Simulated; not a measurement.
# Atoms in TaC

TaC (space group Fm3̄m, No. 225), a = 4.414 Å. The picture shows the structure after relaxing cell and atoms with LDA.

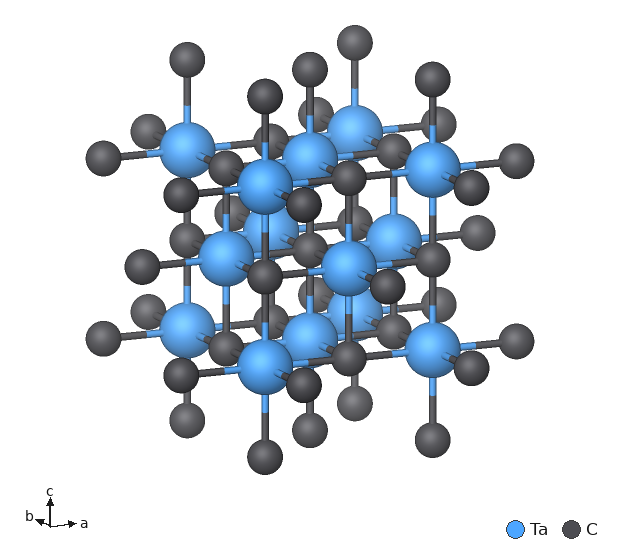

Atoms beyond the cell are drawn where they complete the neighbours of those inside.

## Read from the plot

1. How many C atoms surround each Ta, and how are they arranged?
2. And seen from C: to which atoms is it bound?
3. Which formula do these two numbers give?

## Answers

1. Six C, at the corners of a regular octahedron, 2.21 Å away.
2. To six Ta.
3. Each Ta has 6 bonds to C and each C has 6 to Ta, so there is 6/6 = 1 C for each Ta: TaC.

Cost of the run (cell relaxation, LDA, TaC, 2 atoms, k-mesh 16×16×16, cutoff 420 eV): 4.2 s of wall time on 4 threads of Arm Neoverse V1, shared host.
